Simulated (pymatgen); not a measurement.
# Replacing Nd by Dy in Nd₂CuO₄: what the powder lines tell

Nd₂CuO₄, tetragonal, space group I4/mmm (No. 139), a = 3.945 Å and c = 12.171 Å. Kinematic patterns for neutrons of 1.1545 Å, with 40 % of the Nd atoms replaced at random by Dy. Each pattern is scaled to its strongest line.

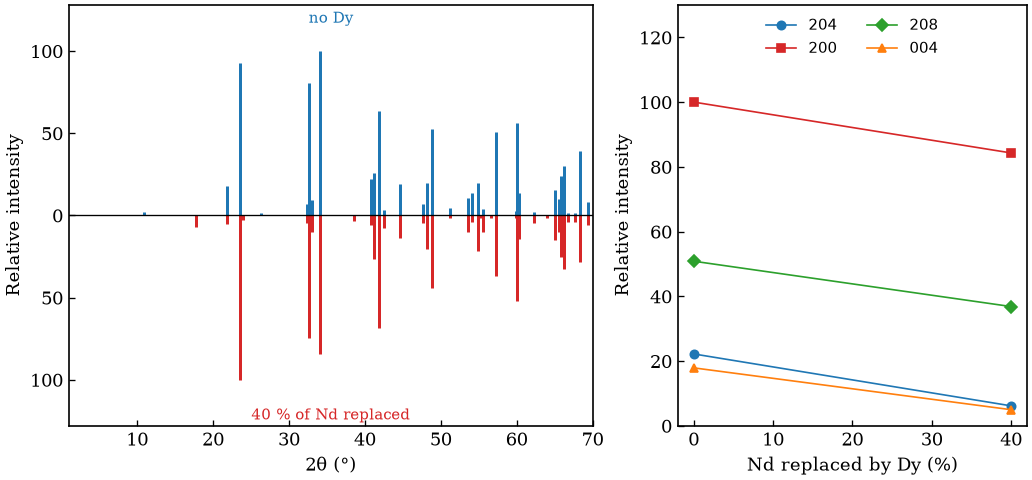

(204) at 40.82° changes most, from 22 % of the strongest line to 6 %. The cell was kept fixed, so the lines stay where they are; in a real solid solution the lattice constants would change too and shift them.

Unless a measurement is named, the values are calculated.

Measured cost of the runs behind these results (pymatgen, neutron powder pattern, Nd2CuO4): 2 runs, 1.5 s each, on 1 thread of Arm Neoverse V1, shared host.
